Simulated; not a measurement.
# Ag: single points about a listed cell

Aim: see how energy, forces, stress and gap of Ag answer to further strains and shifts, swapped elements. Nothing is relaxed unless a step says so.

Program: an electronic-structure code. Level of theory: DFT PBE, scalar-relativistic, plane waves, PAW. These are calculated values, not measurements.

1 further run of the same task is left out (it didn't finish).

### 1 Starting point

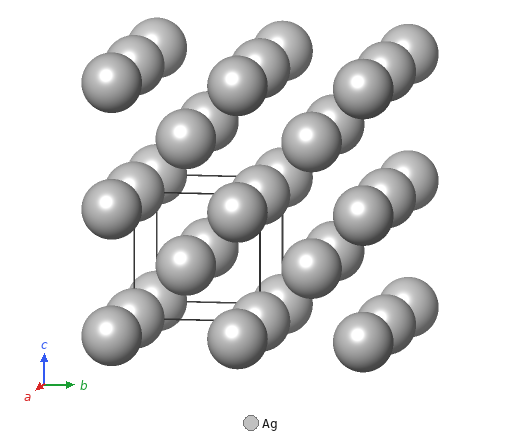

Start, viewed slightly off an axis; silver light grey. 2×2×2 cells are drawn. Atoms on the faces are drawn again on the opposite ones. The cell drawn here is the conventional one.

Coordinates:

```cif
data_structure
_symmetry_space_group_name_H-M 'P 1'
_symmetry_Int_Tables_number 1
_cell_length_a 2.8677
_cell_length_b 2.8677
_cell_length_c 2.8677
_cell_angle_alpha 109.471
_cell_angle_beta 109.471
_cell_angle_gamma 109.471
_cell_volume 18.15
loop_
_atom_site_label
_atom_site_type_symbol
_atom_site_fract_x
_atom_site_fract_y
_atom_site_fract_z
_atom_site_occupancy
Ag1 Ag 0.00000 0.00000 0.00000 1
```

The structure comes from the Materials Project (structure only).

### 2 One element swapped, cell strained: Ag → Mo, first probe

The change: Mo takes all sites of Ag, and lengths are scaled by 1.037 as a first guess of the size; strain xx, yy, zz, yz, xz, xy = -2.8, -2.8, -2.8, +0.0, +0.0, +0.0 %.

The input, input.yaml:

```yaml
crystal:
  lattice:
    - [-1.6684724615, 1.6684724615, 1.6684724615]
    - [1.6684724615, -1.6684724615, 1.6684724615]
    - [1.6684724615, 1.6684724615, -1.6684724615]
  atoms:
    - { symbol: Mo, position: [0.0, 0.0, 0.0] }
basis:
  ecutwfc: 420
kpoints:
  mp_grid: { grid: [8, 8, 8] }
hamiltonian:
  xc: pbe
scf:
  occupations: { method: gaussian, width: 0.1 }
output:
  forces: true
  stress: true
  eigenvalues: true
```

Command:

```sh
dft run input.yaml --threads 1 --pin off --max-ram 1331MiB --backend cpu --events-out ev --progress --plain --runs-dir out
```

What it wrote (excerpt; [...] marks lines left out):

```text
Warning: RAYON_NUM_THREADS=1 ignored (pool sized by the plan → 1); use --threads N
[...]
Pseudopotentials: kind: paw
Pseudopotential: Mo, paw, valence charge 14, recommended cutoff 420 eV (normal), Mo.paw
Functional definition: PBE
[...]
Crystal: 1 atoms, lattice volume = 18.579 Å³
Basis set: ecut = 420 eV, 369 PW (Γ), exchange–correlation on 40×40×40 points (8 copies of the dense FFT grid, shifted against one another)
Bands: 11, of which v1, the nominal top of the filled ones, is band 7 counted from 1 (6 counted from 0)
Symmetry: 48 space group operations
Space group: Im-3m (ITA 229), of the structure as read, at distance tolerance 2.6e-5 Å
k-points: 29 of 512
[...]
SCF iter   1: F=—  HF=-4955.714259 eV  |F-HF|=—  |Δ(HF+E_count)|=         —  Δρ=4.68e-3  dr2=2.89e-3  ethr=1.77e-3  ⟨swp⟩=5.0  Hψ=1837  notcnv=0
[...]
SCF iter   6: F=-4955.713593 eV  HF=-4955.713593 eV  |F-HF|=6.37e-12  |Δ(HF+E_count)|=  8.55e-11  Δρ=1.75e-6  dr2=1.10e-10  ethr=3.15e-11  ⟨swp⟩=1.7  Hψ=1010  notcnv=0
[...]
SCF converged after 6 iterations
Free energy (F): -4955.713593 eV
[...]
E sigma→0 (E₀):  -4955.712633 eV
Entropy (-TS):   -0.001921 eV (-1.921 meV/atom)
Fermi energy:    17.011985 eV
[...]
--- Forces (eV/Å), atoms counted from 1 ---
  atom   1  Mo    -0.00000000     0.00000000     0.00000000
[...]
--- Stress (GPa, compression-positive) ---
      -29.220320      -0.000000      -0.000000
       -0.000000     -29.220320      -0.000000
        0.000000       0.000000     -29.220320
  P = ⅓ Tr σ = -29.2203 GPa (-292.203 kbar)
--- Band table (eV; the first three rows and the last of 29) ---
  k-point 0: bands = ["-44.1823", "-17.7405", "-17.7405", "-17.7405", "10.5815", "16.0735", "16.0735", "16.0735", "18.5019", "18.5019", "31.5708"]
[...]
```

Wall time 1.9 s (1 thread of an x86-64 CPU, shared host); peak memory 0.27 GiB.

### 3 Substitution of an element, cell strained: Ag → Mo

input.yaml: that of step 2 with these lines changed.

```diff
@@ -10,3 +10,3 @@
 kpoints:
-  mp_grid: { grid: [8, 8, 8] }
+  mp_grid: { grid: [18, 18, 18] }
 hamiltonian:
```

Command:

```sh
dft run input.yaml --threads 1 --pin off --max-ram 1331MiB --backend cpu --events-out ev --progress --plain --runs-dir out
```

What it wrote (excerpt; [...] marks lines left out):

```text
Warning: RAYON_NUM_THREADS=1 ignored (pool sized by the plan → 1); use --threads N
[...]
[... 3 set-up lines as earlier in the session ...]
[...]
Crystal: 1 atoms, lattice volume = 18.579 Å³
Basis set: ecut = 420 eV, 369 PW (Γ), exchange–correlation on 40×40×40 points (8 copies of the dense FFT grid, shifted against one another)
Bands: 11, of which v1, the nominal top of the filled ones, is band 7 counted from 1 (6 counted from 0)
[... 2 set-up lines as earlier in the session ...]
k-points: 195 of 5832
[...]
SCF iter   1: F=—  HF=-4955.721626 eV  |F-HF|=—  |Δ(HF+E_count)|=         —  Δρ=2.99e-3  dr2=7.33e-4  ethr=1.77e-3  ⟨swp⟩=5.0  Hψ=12439  notcnv=0
[...]
SCF iter   6: F=-4955.721613 eV  HF=-4955.721613 eV  |F-HF|=1.68e-9  |Δ(HF+E_count)|=   1.35e-8  Δρ=7.88e-6  dr2=3.32e-9  ethr=2.86e-10  ⟨swp⟩=2.2  Hψ=7123  notcnv=0
[...]
SCF converged after 6 iterations
Free energy (F): -4955.721613 eV
[...]
E sigma→0 (E₀):  -4955.719803 eV
Entropy (-TS):   -0.003620 eV (-3.620 meV/atom)
Fermi energy:    17.171920 eV
[...]
--- Forces (eV/Å), atoms counted from 1 ---
  atom   1  Mo    -0.00000000     0.00000000    -0.00000000
[...]
--- Stress (GPa, compression-positive) ---
      -29.717297       0.000000       0.000000
        0.000000     -29.717297       0.000000
       -0.000000       0.000000     -29.717297
  P = ⅓ Tr σ = -29.7173 GPa (-297.173 kbar)
--- Band table (eV; the first three rows and the last of 195) ---
  k-point 0: bands = ["-44.1426", "-17.7038", "-17.7038", "-17.7038", "10.5832", "16.0948", "16.0948", "16.0948", "18.5243", "18.5243", "31.5712"]
[...]
```

Wall time 4.9 s (1 thread of an x86-64 CPU, shared host); peak memory 0.33 GiB.

### 4 One element swapped, cell strained: Ag → Nb, first probe

The change: Nb takes all sites of Ag, and lengths are scaled by 1.079 as a first guess of the size; strain xx, yy, zz, yz, xz, xy = -0.9, -0.9, -0.9, +0.0, +0.0, +0.0 %.

The input, input.yaml:

```yaml
crystal:
  lattice:
    - [-1.7691966504, 1.7691966504, 1.7691966504]
    - [1.7691966504, -1.7691966504, 1.7691966504]
    - [1.7691966504, 1.7691966504, -1.7691966504]
  atoms:
    - { symbol: Nb, position: [0.0, 0.0, 0.0] }
basis:
  ecutwfc: 420
kpoints:
  mp_grid: { grid: [8, 8, 8] }
hamiltonian:
  xc: pbe
scf:
  occupations: { method: gaussian, width: 0.1 }
output:
  forces: true
  stress: true
  eigenvalues: true
```

Command:

```sh
dft run input.yaml --threads 1 --pin off --max-ram 1331MiB --backend cpu --events-out ev --progress --plain --runs-dir out
```

What it wrote (excerpt; [...] marks lines left out):

```text
[...]
SCF converged after 6 iterations
Free energy (F): -4551.967643 eV
[...]
E sigma→0 (E₀):  -4551.963881 eV
Entropy (-TS):   -0.007524 eV (-7.524 meV/atom)
Fermi energy:    13.872873 eV
[...]
--- Forces (eV/Å), atoms counted from 1 ---
  atom   1  Nb    -0.00000000     0.00000000    -0.00000000
[...]
--- Stress (GPa, compression-positive) ---
      -23.646968       0.000000       0.000000
       -0.000000     -23.646968       0.000000
        0.000000       0.000000     -23.646968
  P = ⅓ Tr σ = -23.6470 GPa (-236.470 kbar)
--- Band table (eV; the first three rows and the last of 29) ---
  k-point 0: bands = ["-40.7921", "-16.4201", "-16.4201", "-16.4201", "8.4444", "14.2678", "14.2678", "14.2678", "16.5440", "16.5440", "27.4171"]
[...]
```

Run time: 1.6 s. Hardware: 1 thread of an x86-64 CPU, shared host; peak memory 0.28 GiB.

### 5 Substitution of an element, cell strained: Ag → Nb

input.yaml: that of step 4 with these lines changed.

```diff
@@ -10,3 +10,3 @@
 kpoints:
-  mp_grid: { grid: [8, 8, 8] }
+  mp_grid: { grid: [16, 16, 16] }
 hamiltonian:
```

Command:

```sh
dft run input.yaml --threads 1 --pin off --max-ram 1331MiB --backend cpu --events-out ev --progress --plain --runs-dir out
```

What it wrote (excerpt; [...] marks lines left out):

```text
Warning: RAYON_NUM_THREADS=1 ignored (pool sized by the plan → 1); use --threads N
[...]
[... 1 set-up line as earlier in the session ...]
Pseudopotential: Nb, paw, valence charge 13, recommended cutoff 420 eV (normal), Nb.paw
[... 1 set-up line as earlier in the session ...]
[...]
Crystal: 1 atoms, lattice volume = 22.151 Å³
Basis set: ecut = 420 eV, 429 PW (Γ), exchange–correlation on 48×48×48 points (8 copies of the dense FFT grid, shifted against one another)
Bands: 11, of which v1, the nominal top of the filled ones, is band 7 counted from 1 (6 counted from 0)
[... 1 set-up line as earlier in the session ...]
Space group: Im-3m (ITA 229), of the structure as read, at distance tolerance 2.8e-5 Å
k-points: 145 of 4096
[...]
SCF iter   1: F=—  HF=-4551.943011 eV  |F-HF|=—  |Δ(HF+E_count)|=         —  Δρ=1.57e-3  dr2=2.53e-4  ethr=1.77e-3  ⟨swp⟩=5.0  Hψ=9351  notcnv=0
[...]
SCF iter   6: F=-4551.942952 eV  HF=-4551.942952 eV  |F-HF|=1.82e-11  |Δ(HF+E_count)|=  5.64e-11  Δρ=6.54e-7  dr2=3.06e-11  ethr=7.15e-11  ⟨swp⟩=2.4  Hψ=5318  notcnv=0
[...]
SCF converged after 6 iterations
Free energy (F): -4551.942952 eV
[...]
E sigma→0 (E₀):  -4551.937652 eV
Entropy (-TS):   -0.010600 eV (-10.600 meV/atom)
Fermi energy:    13.904030 eV
[...]
--- Forces (eV/Å), atoms counted from 1 ---
  atom   1  Nb    -0.00000000     0.00000000     0.00000000
[...]
--- Stress (GPa, compression-positive) ---
      -23.231872      -0.000000       0.000000
       -0.000000     -23.231872       0.000000
        0.000000      -0.000000     -23.231872
  P = ⅓ Tr σ = -23.2319 GPa (-232.319 kbar)
--- Band table (eV; the first three rows and the last of 145) ---
  k-point 0: bands = ["-40.8004", "-16.4279", "-16.4279", "-16.4279", "8.4439", "14.2632", "14.2632", "14.2632", "16.5395", "16.5395", "27.4169"]
[...]
```

It took 5.2 s on 1 thread of an x86-64 CPU, shared host; peak memory 0.32 GiB.

### 6 A change within the space group

The change: strain xx, yy, zz, yz, xz, xy = +3.8, +3.8, +3.8, +0.0, +0.0, +0.0 %.

The input, input.yaml:

```yaml
crystal:
  lattice:
    - [-1.7188503132, 1.7188503132, 1.7188503132]
    - [1.7188503132, -1.7188503132, 1.7188503132]
    - [1.7188503132, 1.7188503132, -1.7188503132]
  atoms:
    - { symbol: Ag, position: [0.0, 0.0, 0.0] }
basis:
  ecutwfc: 420
kpoints:
  mp_grid: { grid: [18, 18, 18] }
hamiltonian:
  xc: pbe
scf:
  occupations: { method: gaussian, width: 0.1 }
output:
  forces: true
  stress: true
  eigenvalues: true
  write_density: true
  write_potential: true
  elf: true
  volumetric_format: npy
```

Command:

```sh
dft run input.yaml --threads 1 --pin off --max-ram 1331MiB --backend cpu --events-out ev --progress --plain --runs-dir out
```

What it wrote (excerpt; [...] marks lines left out):

```text
Warning: RAYON_NUM_THREADS=1 ignored (pool sized by the plan → 1); use --threads N
[...]
[... 1 set-up line as earlier in the session ...]
Pseudopotential: Ag, paw, valence charge 19, recommended cutoff 420 eV (normal), Ag.paw
[... 1 set-up line as earlier in the session ...]
[...]
Crystal: 1 atoms, lattice volume = 20.313 Å³
Basis set: ecut = 420 eV, 381 PW (Γ), exchange–correlation on 40×40×40 points (8 copies of the dense FFT grid, shifted against one another)
Bands: 14, of which v1, the nominal top of the filled ones, is band 10 counted from 1 (9 counted from 0)
[... 1 set-up line as earlier in the session ...]
Space group: Im-3m (ITA 229), of the structure as read, at distance tolerance 2.7e-5 Å
k-points: 195 of 5832
[...]
SCF iter   1: F=—  HF=-7590.456372 eV  |F-HF|=—  |Δ(HF+E_count)|=         —  Δρ=8.01e-4  dr2=3.52e-5  ethr=1.77e-3  ⟨swp⟩=4.8  Hψ=13464  notcnv=0
[...]
SCF iter   6: F=-7590.456585 eV  HF=-7590.456585 eV  |F-HF|=4.00e-11  |Δ(HF+E_count)|=   1.79e-9  Δρ=4.61e-7  dr2=1.91e-11  ethr=5.31e-12  ⟨swp⟩=5.0  Hψ=12773  notcnv=0
[...]
SCF converged after 6 iterations
Free energy (F): -7590.456585 eV
[...]
E sigma→0 (E₀):  -7590.455752 eV
Entropy (-TS):   -0.001666 eV (-1.666 meV/atom)
Fermi energy:    13.773204 eV
[...]
--- Forces (eV/Å), atoms counted from 1 ---
  atom   1  Ag     0.00000000     0.00000000    -0.00000000
[...]
--- Stress (GPa, compression-positive) ---
       -7.505511      -0.000000       0.000000
       -0.000000      -7.505511      -0.000000
        0.000000      -0.000000      -7.505511
  P = ⅓ Tr σ = -7.5055 GPa (-75.055 kbar)
--- Band table (eV; the first three rows and the last of 195) ---
  k-point 0: bands = ["-77.8108", "-41.2467", "-41.2467", "-41.2467", "7.1575", "9.4141", "9.4141", "9.4141", "10.4133", "10.4133", "30.9024", "30.9024", "30.9024", "34.8248"]
[...]
```

Wall time 11 s (1 thread of an x86-64 CPU, shared host); peak memory 0.34 GiB.

The maps below are laid out on this run's own conventional cell (a, b, c = 3.438, 3.438, 3.438 Å).

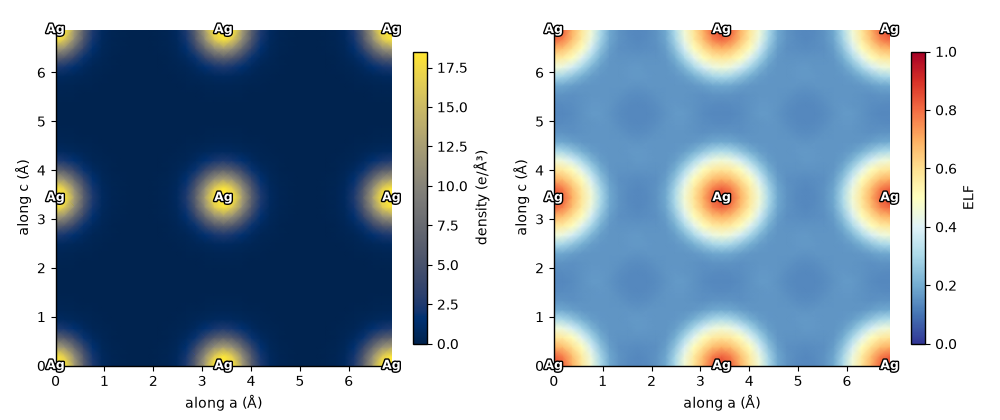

Density (left) and ELF (right) in a lattice plane of the grid's cell (edges 3.44 and 3.44 Å, at 0.000 of the third edge), which holds Ag. Only atoms in the plane are labelled; the density scale stops at 18.51 e/Å³. Both are smooth fields of the valence electrons: close to the nuclei they are not physical.

### 7 A distortion of lower symmetry

Against the listed cell: strain xx, yy, zz, yz, xz, xy = +2.5, -3.5, +2.5, -1.4, -1.1, -1.4 %.

The input, input.yaml:

```yaml
crystal:
  lattice:
    - [-1.7389168397, 1.5978220058, 1.6932870154]
    - [1.7010354761, -1.64345183, 1.7010354761]
    - [1.6932870154, 1.5978220058, -1.7389168397]
  atoms:
    - { symbol: Ag, position: [0.0, 0.0, 0.0] }
basis:
  ecutwfc: 420
kpoints:
  mp_grid: { grid: [16, 16, 16] }
hamiltonian:
  xc: pbe
scf:
  occupations: { method: gaussian, width: 0.1 }
output:
  forces: true
  stress: true
  eigenvalues: true
```

Command:

```sh
dft run input.yaml --threads 1 --pin off --max-ram 1331MiB --backend cpu --events-out ev --progress --plain --runs-dir out
```

What it wrote (excerpt; [...] marks lines left out):

```text
Warning: RAYON_NUM_THREADS=1 ignored (pool sized by the plan → 1); use --threads N
[...]
[... 3 set-up lines as earlier in the session ...]
[...]
Crystal: 1 atoms, lattice volume = 18.400 Å³
Basis set: ecut = 420 eV, 355 PW (Γ), exchange–correlation on 40×40×40 points (8 copies of the dense FFT grid, shifted against one another)
Bands: 14, of which v1, the nominal top of the filled ones, is band 10 counted from 1 (9 counted from 0)
Symmetry: 4 space group operations
Space group: C2/m (ITA 12), of the structure as read, at distance tolerance 2.6e-5 Å
k-points: 1098 of 4096
[...]
SCF iter   1: F=—  HF=-7590.511963 eV  |F-HF|=—  |Δ(HF+E_count)|=         —  Δρ=1.06e-3  dr2=6.27e-5  ethr=1.77e-3  ⟨swp⟩=4.8  Hψ=76648  notcnv=0
[...]
SCF iter   6: F=-7590.512174 eV  HF=-7590.512174 eV  |F-HF|=5.09e-11  |Δ(HF+E_count)|=   2.69e-9  Δρ=9.28e-7  dr2=1.20e-10  ethr=1.90e-11  ⟨swp⟩=2.8  Hψ=49265  notcnv=0
[...]
SCF converged after 6 iterations
Free energy (F): -7590.512174 eV
[...]
E sigma→0 (E₀):  -7590.511229 eV
Entropy (-TS):   -0.001890 eV (-1.890 meV/atom)
Fermi energy:    15.728736 eV
[...]
--- Forces (eV/Å), atoms counted from 1 ---
  atom   1  Ag     0.00000000     0.00000000     0.00000000
[...]
--- Stress (GPa, compression-positive) ---
       -1.497866       1.110520       0.917959
        1.110520      -1.948032       1.110520
        0.917959       1.110520      -1.497866
  P = ⅓ Tr σ = -1.6479 GPa (-16.479 kbar)
--- Band table (eV; the first three rows and the last of 1098) ---
  k-point 0: bands = ["-76.0695", "-39.4837", "-39.4802", "-39.4778", "8.4697", "10.8209", "11.1597", "11.2464", "12.1014", "12.3873", "32.5746", "33.0994", "33.9583", "37.9991"]
[...]
```

Run time: 35 s. Hardware: 1 thread of an x86-64 CPU, shared host; peak memory 0.54 GiB.

### 8 Summary of results

| step | case | energy (meV/atom) | pressure (GPa) | largest force (eV/Å) | gap on the mesh (eV) |
| --- | --- | --- | --- | --- | --- |
| 3 | substitution of an element, cell strained: Ag → Mo | n/a | -29.7 | 0.00 | 0.00 |
| 5 | substitution of an element, cell strained: Ag → Nb | n/a | -23.2 | 0.00 | 0.00 |
| 6 | a change within the space group | +0.0 | -7.5 | 0.00 | 0.00 |
| 7 | a distortion of lower symmetry | -55.5* | -1.6 | 0.00 | 0.00 |

Energies are counted from step 6, with the smearing taken to zero; a star marks another k mesh, which can shift energies by itself, so starred rows don't rank against the others. Other atoms or functionals have another zero of energy (n/a). A gap of 0.00 means none on the mesh at this level.

What this shows: The distorted cells of the listed formula and level show no gap on the mesh.
